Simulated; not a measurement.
**Si (diamond): from the first guess to the electronic structure**

Task: find the zero-pressure cell of Si (diamond) and describe its electrons. Whether the element takes this structure at low temperature is a separate question.

Computed with an electronic-structure code (DFT r²SCAN, scalar-relativistic, plane waves, PAW (the target; the first runs use scalar-relativistic PBE), unless a step's input says otherwise).

**Measured values to compare with.**

Silicon, diamond-cubic phase (Si-I, Fd-3m): measured properties

Q: What are the lattice dimensions?
A: X-ray diffraction at room temperature on 99.999% pure silicon compressed in helium gives a zero-pressure volume of 20.021 ± 0.001 Å³ per atom from a Vinet fit [2]. A Birch–Murnaghan fit to the same data gives about 0.01 Å³ less [2], so the choice of equation outweighs the quoted error. EXAFS on a reference crystal gives a Si–Si distance of 2.355 ± 0.003 Å [8]. A static calculation omits zero-point expansion, which enlarges the volume by roughly 0.5%; thermal expansion up to room temperature adds much less.

Q: How stiff is the crystal?
A: Phonon imaging of an undoped [100] platelet at ambient conditions gives C₁₁ = 165.7, C₁₂ = 63.9 and C₄₄ = 79.5 GPa, from a fit that leaves out the undetected fast transverse mode [6]. At 7.75 GPa the constants are 196.9, 104 and 80 GPa [6]. The ambient set implies a bulk modulus near 98 GPa, the usual value. The Vinet fit gives 101.5 ± 0.3 GPa with a pressure derivative of 3.43 ± 0.05 [2]; this derivative is unusually low (about 4.2 is usual), and since the two parameters are correlated, they are best used together. For the third-order combination C₁₁₁ + 2C₁₁₂, phonon imaging gives −1860 GPa, beside −1854 and −1729 GPa quoted from earlier experiments [6].

Q: What is the band gap?
A: The indirect optical gap is 1.1230 ± 0.0023 eV at 293 K, measured by transmittance on a non-irradiated, high-resistivity phosphorus-doped crystal [1]. It is the intercept of a straight line fitted to the square root of the absorption coefficient between 1.2 and 1.3 eV [1], so it still contains phonon and exciton energies. Electron–phonon coupling places the gap below that of a static lattice: zero-point motion lowers it by roughly 0.06 eV, and warming to room temperature by roughly another 0.05 eV.

Q: What other spectroscopic values are there?
A: Second-derivative ellipsometry at room temperature places the E₁ and E₂ critical points at 3.4 and 4.3 eV; the silicon wafer lay under a suboxide layer, and the source assigns both features to the wafer [4]. The refractive index, derived from reflectance, is 3.476 ± 0.014 at 1543 nm and 3.441 ± 0.025 at 2140 nm [3]. At 2504 and 3011 nm it is 3.31 and 3.30, each ± 0.16 [3]; this apparent drop lies within the error and should not be read as dispersion. The Raman line of a silicon substrate beneath ReS₂ lies at 520.7 cm⁻¹ at room temperature [5]. In photoemission from clean p-type Si(100), the Si 2p level lies 98.90 ± 0.05 eV below the valence-band edge, which was found by linear extrapolation [7].

Q: Up to what pressure does this phase persist?
A: On compression in helium at room temperature, diffraction peaks of the β-tin and Imma phases appear at 13.1 GPa, alongside those of the diamond phase [2]. This is an onset on loading, and the equilibrium transition pressure may be lower.

Sources

[1] "Influence of radiation damage on the absorption of near-infrared light in silicon" (2019, arXiv:1905.03874)
[2] "Quasi-hydrostatic equation of state of silicon up to 1 megabar at ambient temperature" (2019, doi:10.1038/s41598-019-51931-1)
[3] "Tunable Optical Coherence Tomography in the Infrared Range Using Visible Photons" (2017, arXiv:1710.02343)
[4] "Investigation of physical and electrical properties of a suboxide layer at Si/Si-hexafluoride interface" (2024, doi:10.1038/s41598-024-63377-1)
[5] "Raman vibrational spectra of bulk to monolayer ReS2 with lower symmetry" (2015, arXiv:1502.02835)
[6] "Equation of State, Stability, Anisotropy and Nonlinear Elasticity of Diamond-Cubic (ZB) Silicon by Phonon Imaging at High Pressure" (2010, arXiv:1007.2730)
[7] "Effects of Annealing Ambient on the Characteristics of LaAlO3 Films Grown by Atomic Layer Deposition" (2017, doi:10.1186/s11671-017-1889-z)
[8] "High resolution scanning tunnelling microscopy and extended x-ray-absorption fine structure study of the (533) silicide structure on Cu(001)" (2013, arXiv:1308.2076)

The values used for the comparison:

“Enhanced near-infrared absorber: two-step fabricated structured black silicon and its device application”, 2018, pmc:6179974 reports, for a bulk crystal of Si at 300 K: band gap 1.12 eV (indirect).

The results are compared with them further down.

## (1) Starting point

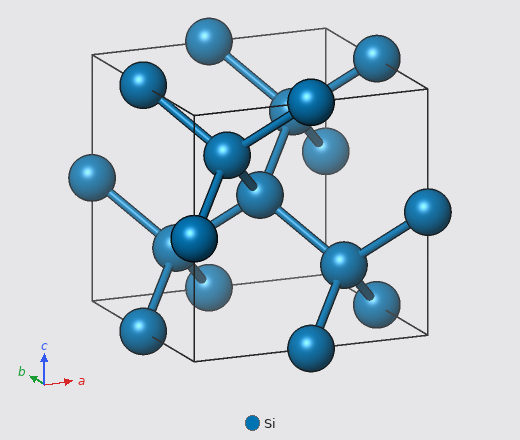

The starting structure, seen slightly off an axis (silicon blue). The cell drawn here is the conventional one.

Coordinates:

```cif
data_structure
_symmetry_space_group_name_H-M 'P 1'
_symmetry_Int_Tables_number 1
_cell_length_a 3.8396
_cell_length_b 3.8396
_cell_length_c 3.8396
_cell_angle_alpha 60.000
_cell_angle_beta 60.000
_cell_angle_gamma 60.000
_cell_volume 40.03
loop_
_atom_site_label
_atom_site_type_symbol
_atom_site_fract_x
_atom_site_fract_y
_atom_site_fract_z
_atom_site_occupancy
Si1 Si 0.50000 0.50000 0.50000 1
Si2 Si 0.75000 0.75000 0.75000 1
```

## (2) The first run (PBE, 6×6×6 mesh)

Contents of input.yaml:

```yaml
crystal:
  lattice:
    - [0.0, 2.715, 2.715]
    - [2.715, 0.0, 2.715]
    - [2.715, 2.715, 0.0]
  atoms:
    - { symbol: Si, position: [0.5, 0.5, 0.5] }
    - { symbol: Si, position: [0.75, 0.75, 0.75] }
basis:
  ecutwfc: 420
  ecutrho_ratio: 4
kpoints:
  mp_grid: { grid: [6, 6, 6] }
hamiltonian:
  xc: pbe
scf:
  occupations: { method: gaussian, width: 0.05 }
output:
  forces: true
  stress: true
  eigenvalues: true
```

The program printed, cut to the lines that bear on the results:

```text
Warning: RAYON_NUM_THREADS=8 ignored (pool sized by the plan → 8); use --threads N
[...]
Pseudopotentials: kind: paw
Pseudopotential: Si, paw, valence charge 4, recommended cutoff 420 eV (normal), Si.paw
Functional definition: PBE
[...]
Crystal: 2 atoms, lattice volume = 40.026 Å³
Basis set: ecut = 420 eV, 749 PW (Γ), exchange–correlation on 54×54×54 points (8 copies of the dense FFT grid, shifted against one another)
Bands: 8, of which v1, the nominal top of the filled ones, is band 4 counted from 1 (3 counted from 0)
Symmetry: 48 space group operations
Space group: Fd-3m (ITA 227), of the structure as read, at distance tolerance 3.4e-5 Å
k-points: 16 of 216
[...]
SCF iter   1: F=—  HF=-1271.590346 eV  |F-HF|=—  |Δ(HF+E_count)|=         —  Δρ=8.74e-4  dr2=1.64e-4  ethr=1.77e-3  ⟨swp⟩=5.8  Hψ=1128  notcnv=0
[...]
SCF iter   6: F=-1271.590709 eV  HF=-1271.590709 eV  |F-HF|=9.09e-12  |Δ(HF+E_count)|=  4.37e-10  Δρ=3.88e-7  dr2=4.02e-11  ethr=1.88e-11  ⟨swp⟩=1.0  Hψ=381  notcnv=0
[...]
SCF converged after 6 iterations
Free energy (F): -1271.590709 eV
[...]
E sigma→0 (E₀):  -1271.590709 eV
Fermi energy:    6.592895 eV
[...]
--- Forces (eV/Å), atoms counted from 1 ---
  atom   1  Si     0.00000000    -0.00000000    -0.00000000
  atom   2  Si     0.00000000    -0.00000000     0.00000000
[...]
--- Stress (GPa, compression-positive) ---
        2.136188      -0.000000      -0.000000
       -0.000000       2.136188      -0.000000
       -0.000000       0.000000       2.136188
  P = ⅓ Tr σ = 2.1362 GPa (21.362 kbar)
--- Band table (eV; the first three rows and the last of 16) ---
  k-point 0: bands = ["-5.7241", "6.2417", "6.2417", "6.2417", "8.7993", "8.7993", "8.7993", "9.6107"]
[...]
```

It took 0.4 s on 8 threads of an x86-64 CPU, shared host; peak memory 0.34 GiB.

This gives: volume 20.013 Å³/atom, pressure 2.14 GPa, gap on the mesh 0.70 eV.

## (3) Stepping to 20.298 Å³/atom (PBE, 6×6×6 mesh)

Changes to input.yaml since step 2:

```diff
@@ -2,5 +2,5 @@
   lattice:
-    - [0.0, 2.715, 2.715]
-    - [2.715, 0.0, 2.715]
-    - [2.715, 2.715, 0.0]
+    - [0.0, 2.7278276325, 2.7278276325]
+    - [2.7278276325, 0.0, 2.7278276325]
+    - [2.7278276325, 2.7278276325, 0.0]
   atoms:
```

The program printed, cut to the lines that bear on the results:

```text
Warning: RAYON_NUM_THREADS=8 ignored (pool sized by the plan → 8); use --threads N
[...]
[... 3 set-up lines as earlier in the session ...]
[...]
Crystal: 2 atoms, lattice volume = 40.596 Å³
Basis set: ecut = 420 eV, 821 PW (Γ), exchange–correlation on 54×54×54 points (8 copies of the dense FFT grid, shifted against one another)
Bands: 8, of which v1, the nominal top of the filled ones, is band 4 counted from 1 (3 counted from 0)
[... 2 set-up lines as earlier in the session ...]
k-points: 16 of 216
[...]
SCF iter   1: F=—  HF=-1271.595514 eV  |F-HF|=—  |Δ(HF+E_count)|=         —  Δρ=9.29e-4  dr2=1.73e-4  ethr=1.77e-3  ⟨swp⟩=5.8  Hψ=1128  notcnv=0
[...]
SCF iter   6: F=-1271.595885 eV  HF=-1271.595885 eV  |F-HF|=5.00e-12  |Δ(HF+E_count)|=  9.80e-10  Δρ=3.38e-7  dr2=3.17e-11  ethr=6.86e-12  ⟨swp⟩=1.0  Hψ=383  notcnv=0
[...]
SCF converged after 6 iterations
Free energy (F): -1271.595885 eV
[...]
E sigma→0 (E₀):  -1271.595885 eV
Fermi energy:    6.458830 eV
[...]
--- Forces (eV/Å), atoms counted from 1 ---
  atom   1  Si    -0.00000000     0.00000000    -0.00000000
  atom   2  Si    -0.00000000    -0.00000000     0.00000000
[...]
--- Stress (GPa, compression-positive) ---
        0.788647      -0.000000      -0.000000
       -0.000000       0.788647       0.000000
       -0.000000       0.000000       0.788647
  P = ⅓ Tr σ = 0.7886 GPa (7.886 kbar)
--- Band table (eV; the first three rows and the last of 16) ---
  k-point 0: bands = ["-5.7751", "6.0938", "6.0938", "6.0938", "8.6457", "8.6457", "8.6457", "9.3008"]
[...]
```

It took 0.36 s on 8 threads of an x86-64 CPU, shared host; peak memory 0.35 GiB.

In short: volume 20.298 Å³/atom, pressure 0.79 GPa, mesh gap 0.73 eV.

## (4) Stepping to 20.476 Å³/atom (PBE, 6×6×6 mesh)

Changes to input.yaml since step 3:

```diff
@@ -2,5 +2,5 @@
   lattice:
-    - [0.0, 2.7278276325, 2.7278276325]
-    - [2.7278276325, 0.0, 2.7278276325]
-    - [2.7278276325, 2.7278276325, 0.0]
+    - [0.0, 2.7357621195, 2.7357621195]
+    - [2.7357621195, 0.0, 2.7357621195]
+    - [2.7357621195, 2.7357621195, 0.0]
   atoms:
```

The program printed, cut to the lines that bear on the results:

```text
Warning: RAYON_NUM_THREADS=8 ignored (pool sized by the plan → 8); use --threads N
[...]
[... 3 set-up lines as earlier in the session ...]
[...]
Crystal: 2 atoms, lattice volume = 40.951 Å³
Basis set: ecut = 420 eV, 821 PW (Γ), exchange–correlation on 54×54×54 points (8 copies of the dense FFT grid, shifted against one another)
Bands: 8, of which v1, the nominal top of the filled ones, is band 4 counted from 1 (3 counted from 0)
[... 2 set-up lines as earlier in the session ...]
k-points: 16 of 216
[...]
SCF iter   1: F=—  HF=-1271.596361 eV  |F-HF|=—  |Δ(HF+E_count)|=         —  Δρ=9.76e-4  dr2=2.00e-4  ethr=1.77e-3  ⟨swp⟩=5.8  Hψ=1126  notcnv=0
[...]
SCF iter   6: F=-1271.596737 eV  HF=-1271.596737 eV  |F-HF|=7.96e-12  |Δ(HF+E_count)|=   1.02e-9  Δρ=4.49e-7  dr2=5.34e-11  ethr=1.55e-11  ⟨swp⟩=1.1  Hψ=392  notcnv=0
[...]
SCF converged after 6 iterations
Free energy (F): -1271.596737 eV
[...]
E sigma→0 (E₀):  -1271.596737 eV
Fermi energy:    6.376827 eV
[...]
--- Forces (eV/Å), atoms counted from 1 ---
  atom   1  Si     0.00000000    -0.00000000    -0.00000000
  atom   2  Si    -0.00000000    -0.00000000    -0.00000000
[...]
--- Stress (GPa, compression-positive) ---
       -0.002705      -0.000000      -0.000000
       -0.000000      -0.002705       0.000000
       -0.000000       0.000000      -0.002705
  P = ⅓ Tr σ = -0.0027 GPa (-0.027 kbar)
--- Band table (eV; the first three rows and the last of 16) ---
  k-point 0: bands = ["-5.8062", "6.0036", "6.0036", "6.0036", "8.5518", "8.5518", "8.5518", "9.1116"]
[...]
```

Run time: 0.56 s. Hardware: 8 threads of an x86-64 CPU, shared host; peak memory 0.34 GiB.

Read off: volume 20.476 Å³/atom, pressure 0.00 GPa, gap on the mesh 0.75 eV.

## (5) First run at r²SCAN

Changes to input.yaml since step 4:

```diff
@@ -9,8 +9,8 @@
 basis:
-  ecutwfc: 420
+  ecutwfc: 500
   ecutrho_ratio: 4
 kpoints:
-  mp_grid: { grid: [6, 6, 6] }
+  mp_grid: { grid: [14, 14, 14] }
 hamiltonian:
-  xc: pbe
+  xc: r2scan
 scf:
```

The program printed, cut to the lines that bear on the results:

```text
Warning: RAYON_NUM_THREADS=8 ignored (pool sized by the plan → 8); use --threads N
[...]
[... 1 set-up line as earlier in the session ...]
Pseudopotential: Si, paw, valence charge 4, recommended cutoff 500 eV (meta_gga), Si.paw
Functional definition: r2SCAN
[...]
Crystal: 2 atoms, lattice volume = 40.951 Å³
Basis set: ecut = 500 eV, 1037 PW (Γ), exchange–correlation on 120×120×120 points (64 copies of the dense FFT grid, shifted against one another)
Bands: 8, of which v1, the nominal top of the filled ones, is band 4 counted from 1 (3 counted from 0)
[... 2 set-up lines as earlier in the session ...]
k-points: 104 of 2744
[...]
SCF iter   1: F=—  HF=-1278.116609 eV  |F-HF|=—  |Δ(HF+E_count)|=         —  Δρ=3.08e-3  dr2=3.34e-3  dr2_τ=1.15e-2  ethr=1.77e-3  ⟨swp⟩=6.1  Hψ=7689  notcnv=0
[...]
SCF iter   6: F=-1278.130658 eV  HF=-1278.130658 eV  |F-HF|=4.52e-11  |Δ(HF+E_count)|=   1.14e-8  Δρ=5.63e-7  dr2=6.72e-11  dr2_τ=5.04e-13  ethr=1.87e-10  ⟨swp⟩=2.0  Hψ=2962  notcnv=0
[...]
SCF converged after 6 iterations
Free energy (F): -1278.130658 eV
[...]
E sigma→0 (E₀):  -1278.130658 eV
Fermi energy:    6.317229 eV
[...]
--- Forces (eV/Å), atoms counted from 1 ---
  atom   1  Si     0.00000000     0.00000000     0.00000000
  atom   2  Si     0.00000000     0.00000000     0.00000000
[...]
--- Stress (GPa, compression-positive) ---
       -1.409307      -0.000000       0.000000
       -0.000000      -1.409307       0.000000
       -0.000000      -0.000000      -1.409307
  P = ⅓ Tr σ = -1.4093 GPa (-14.093 kbar)
--- Band table (eV; the first three rows and the last of 104) ---
  k-point 0: bands = ["-6.4581", "5.9190", "5.9190", "5.9190", "8.6519", "8.6519", "8.6519", "9.6227"]
[...]
```

Run time: 1.4 s. Hardware: 8 threads of an x86-64 CPU, shared host; peak memory 0.55 GiB.

In short: volume 20.476 Å³/atom, pressure -1.41 GPa, gap on the mesh 0.80 eV.

## (6) Stepping to 20.283 Å³/atom

Changes to input.yaml since step 5:

```diff
@@ -2,5 +2,5 @@
   lattice:
-    - [0.0, 2.7357621195, 2.7357621195]
-    - [2.7357621195, 0.0, 2.7357621195]
-    - [2.7357621195, 2.7357621195, 0.0]
+    - [0.0, 2.7271673016, 2.7271673016]
+    - [2.7271673016, 0.0, 2.7271673016]
+    - [2.7271673016, 2.7271673016, 0.0]
   atoms:
```

The program printed, cut to the lines that bear on the results:

```text
Warning: RAYON_NUM_THREADS=8 ignored (pool sized by the plan → 8); use --threads N
[...]
[... 3 set-up lines as earlier in the session ...]
[...]
Crystal: 2 atoms, lattice volume = 40.566 Å³
Basis set: ecut = 500 eV, 965 PW (Γ), exchange–correlation on 120×120×120 points (64 copies of the dense FFT grid, shifted against one another)
Bands: 8, of which v1, the nominal top of the filled ones, is band 4 counted from 1 (3 counted from 0)
[... 2 set-up lines as earlier in the session ...]
k-points: 104 of 2744
[...]
SCF iter   1: F=—  HF=-1278.118355 eV  |F-HF|=—  |Δ(HF+E_count)|=         —  Δρ=3.10e-3  dr2=3.16e-3  dr2_τ=1.19e-2  ethr=1.77e-3  ⟨swp⟩=6.0  Hψ=7677  notcnv=0
[...]
SCF iter   6: F=-1278.133000 eV  HF=-1278.133000 eV  |F-HF|=9.66e-11  |Δ(HF+E_count)|=   1.34e-8  Δρ=8.71e-7  dr2=1.59e-10  dr2_τ=9.89e-13  ethr=2.11e-10  ⟨swp⟩=2.0  Hψ=2965  notcnv=0
[...]
SCF converged after 6 iterations
Free energy (F): -1278.133000 eV
[...]
E sigma→0 (E₀):  -1278.133000 eV
Fermi energy:    6.407553 eV
[...]
--- Forces (eV/Å), atoms counted from 1 ---
  atom   1  Si    -0.00000000     0.00000000     0.00000000
  atom   2  Si    -0.00000000    -0.00000000     0.00000000
[...]
--- Stress (GPa, compression-positive) ---
       -0.533222      -0.000000      -0.000000
       -0.000000      -0.533222      -0.000000
       -0.000000       0.000000      -0.533222
  P = ⅓ Tr σ = -0.5332 GPa (-5.332 kbar)
--- Band table (eV; the first three rows and the last of 104) ---
  k-point 0: bands = ["-6.4261", "6.0175", "6.0175", "6.0175", "8.7545", "8.7545", "8.7545", "9.8362"]
[...]
```

Run time: 1.3 s. Hardware: 8 threads of an x86-64 CPU, shared host; peak memory 0.55 GiB.

Result: volume 20.283 Å³/atom, pressure -0.53 GPa, gap on the mesh 0.78 eV.

## (7) Volume 20.171 Å³/atom

Changes to input.yaml since step 6:

```diff
@@ -2,5 +2,5 @@
   lattice:
-    - [0.0, 2.7271673016, 2.7271673016]
-    - [2.7271673016, 0.0, 2.7271673016]
-    - [2.7271673016, 2.7271673016, 0.0]
+    - [0.0, 2.7221220665, 2.7221220665]
+    - [2.7221220665, 0.0, 2.7221220665]
+    - [2.7221220665, 2.7221220665, 0.0]
   atoms:
```

The program printed, cut to the lines that bear on the results:

```text
Warning: RAYON_NUM_THREADS=8 ignored (pool sized by the plan → 8); use --threads N
[...]
[... 3 set-up lines as earlier in the session ...]
[...]
Crystal: 2 atoms, lattice volume = 40.342 Å³
Basis set: ecut = 500 eV, 965 PW (Γ), exchange–correlation on 120×120×120 points (64 copies of the dense FFT grid, shifted against one another)
Bands: 8, of which v1, the nominal top of the filled ones, is band 4 counted from 1 (3 counted from 0)
[... 2 set-up lines as earlier in the session ...]
k-points: 104 of 2744
[...]
SCF iter   1: F=—  HF=-1278.118378 eV  |F-HF|=—  |Δ(HF+E_count)|=         —  Δρ=3.11e-3  dr2=3.07e-3  dr2_τ=1.21e-2  ethr=1.77e-3  ⟨swp⟩=6.0  Hψ=7697  notcnv=0
[...]
SCF iter   6: F=-1278.133376 eV  HF=-1278.133376 eV  |F-HF|=1.12e-10  |Δ(HF+E_count)|=   1.54e-8  Δρ=9.46e-7  dr2=1.85e-10  dr2_τ=1.02e-12  ethr=2.39e-10  ⟨swp⟩=2.1  Hψ=2975  notcnv=0
the search or the solves at the SCF's close seem to have found levels that the self-consistency loop had missed (the run counts 1). By its estimate they hold under 1e-12 electrons; where the run keeps them, the occupations were computed again with them
[...]
SCF converged after 6 iterations
Free energy (F): -1278.133376 eV
[...]
E sigma→0 (E₀):  -1278.133376 eV
Fermi energy:    6.461024 eV
[...]
--- Forces (eV/Å), atoms counted from 1 ---
  atom   1  Si    -0.00000000     0.00000000    -0.00000000
  atom   2  Si    -0.00000000     0.00000000    -0.00000000
[...]
--- Stress (GPa, compression-positive) ---
       -0.000916       0.000000      -0.000000
        0.000000      -0.000916       0.000000
       -0.000000      -0.000000      -0.000916
  P = ⅓ Tr σ = -0.0009 GPa (-0.009 kbar)
--- Band table (eV; the first three rows and the last of 104) ---
  k-point 0: bands = ["-6.4072", "6.0758", "6.0758", "6.0758", "8.8152", "8.8152", "8.8152", "9.9626"]
[...]
```

Run time: 1.3 s. Hardware: 8 threads of an x86-64 CPU, shared host; peak memory 0.56 GiB.

In short: volume 20.171 Å³/atom, pressure 0.00 GPa, gap on the mesh 0.77 eV.

## (8) The way to zero pressure

```csv
step,level,mesh,relaxed,volume (Å³/atom),pressure (GPa)
2,PBE,6×6×6,nothing,20.013,2.14
3,PBE,6×6×6,nothing,20.298,0.79
4,PBE,6×6×6,nothing,20.476,0.00
5,r²SCAN,14×14×14,nothing,20.476,-1.41
6,r²SCAN,14×14×14,nothing,20.283,-0.53
7,r²SCAN,14×14×14,nothing,20.171,0.00
```

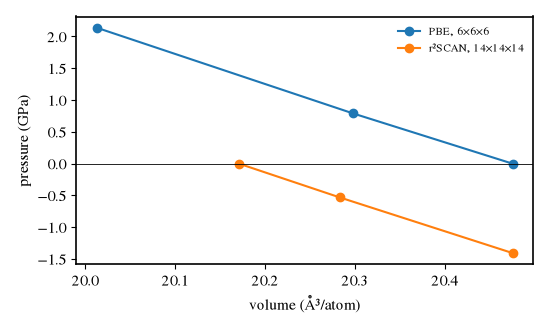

Pressure against volume, run by run.

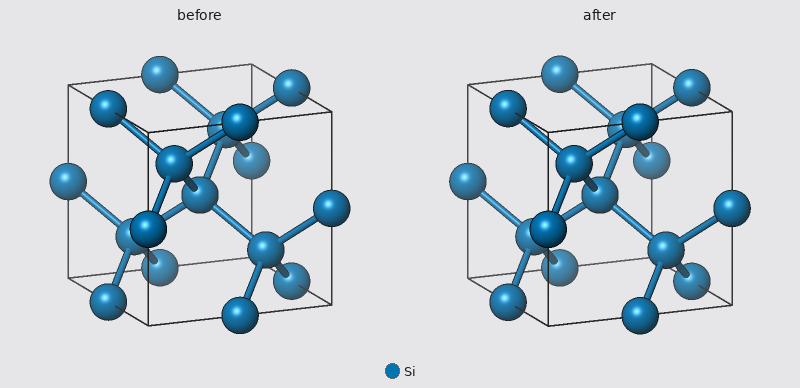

The structure before (left) and after (right), at one scale. Drawn in the start's conventional cell.

How the cell compares, before and after:

| cell as typed | before | after | change |
| --- | --- | --- | --- |
| a (Å) | 3.840 | 3.850 | +0.3 % |
| b (Å) | 3.840 | 3.850 | +0.3 % |
| c (Å) | 3.840 | 3.850 | +0.3 % |
| volume (Å³/atom) | 20.013 | 20.171 | +0.8 % |
| shortest distance (Å) | 2.351 | 2.357 | +0.3 % |
| space group | Fd-3m | Fd-3m | same |

(Continued in part 2 of 2.)
